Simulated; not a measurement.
## AlNi: B_T against temperature, fitted and tested on a withheld row

The database entry behind the starting cell differs from later determinations by our own check (about 0.2 % short), so it need not match the best structure at ambient conditions.

System: AlNi, 1 Al and 1 Ni in the cell, space group Pm-3m. Cell as run: a = 2.862, b = 2.862, c = 2.862 Å, angles 90.0, 90.0, 90.0°, 2 atoms. From the study “AlNi (Pm-3m): thermal expansion from first principles”.

Method: DFT PBEsol, scalar-relativistic, plane waves, PAW. Settings shared by all rows: cutoff 487.2 eV, 16×16×16 k-mesh, Methfessel-Paxton occupations, smearing width 0.2 eV, search for lower states off, menu sort level, 4×4×4 q-mesh, PAW set soft 2. This run has no spin polarisation, although Ni can carry a moment. The program's warnings: thermal expansion settings. C_P at room temperature is 92 % of the classical 3R an atom, so the stiffest modes are still partly frozen out. In this metal the study includes the electrons' free energy, which adds a term that grows with temperature, so the heat capacities need not level off at 3R. The run has no spin polarisation although the cell holds an element with an open d or f shell; a magnetic state could change the volume and the force constants.

Quasi-harmonic; a, b, c are the run's own cell vectors.

Results; the value marked ? is withheld:

```csv
temperature (K),B_T (GPa)
0,169.99
50,169.82
100,168.89
150,167.49
200,165.89
250,164.20
298.15,162.51
300,162.44
350,160.65
400,158.82
450,156.96
500,155.06
550,153.14
600,151.19
650,149.21
700,147.20
750,?
800,143.08
850,140.97
900,138.84
```

What B_T should the row at temperature = 750 K hold? Fit a suitable law to the other rows.

**Law.** Once most modes are excited, both the growth of the volume and the vibrations' own part of the curvature go almost in proportion to T, so B_T is close to a straight line. Only rows from 300 K up are used. In symbols, B_T = c0 + c1 τ, τ = T/100 K, with B_T in GPa.

**Fit.** Least squares on 12 rows: the means are 5.875 for τ and 151.463 for the value; the sums about the means are Sxx = 43.0625 and Sxy = -169.55. So c1 = Sxy/Sxx = -3.9373 and c0 = 151.463 − c1 × 5.875 = 174.595.

```csv
temperature (K),τ,computed,fit,computed − fit
300,3,162.44,162.783,-0.343
350,3.5,160.65,160.814,-0.164
400,4,158.82,158.846,-0.026
450,4.5,156.96,156.877,0.083
500,5,155.06,154.909,0.151
550,5.5,153.14,152.940,0.200
600,6,151.19,150.971,0.219
650,6.5,149.21,149.003,0.207
700,7,147.20,147.034,0.166
800,8,143.08,143.097,-0.017
850,8.5,140.97,141.128,-0.158
900,9,138.84,139.159,-0.319
```

The modulus falls by 3.94 GPa for each 100 K, 2.4 % of its value at 300 K.

**Prediction.** At temperature = 750 K, τ = 7.5, so the law predicts 145.065 GPa. The computed value is 145.15 GPa, 0.085 above the prediction (0.1 % of it). The row lies between fitted rows, so this is an interpolation. The miss is smaller than the rms residual of the fit, 0.196.

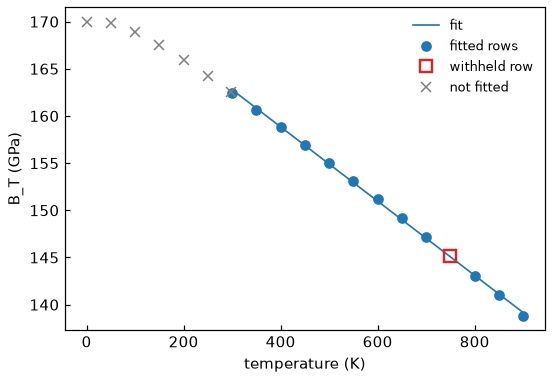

The rows, the fitted law and the withheld row.

Run time: 20 min on 8 threads of Arm Neoverse V1, shared host (DFPT phonons and thermal expansion, PBEsol, AlNi, 2 atoms, k-mesh 16×16×16, cutoff 487.2 eV, q-mesh 4×4×4).

[Logs are printed without paths, hosts, clocks, repeated set-up lines and the standing remarks that a program may print on its own settings, such as how far it seeks lower states.]

[Hosts, paths, dates, database ids (printed as entryN), source tags and the programs' standing remarks are cut or masked in the printed files.]

[A step with changed settings may run another functional than the one named; its input shows which.]

[Pressures of single members of a volume series are the stress at the run's cutoff; with an incomplete basis they can lie off −dE/dV of the same runs, and they are not shown converged.]
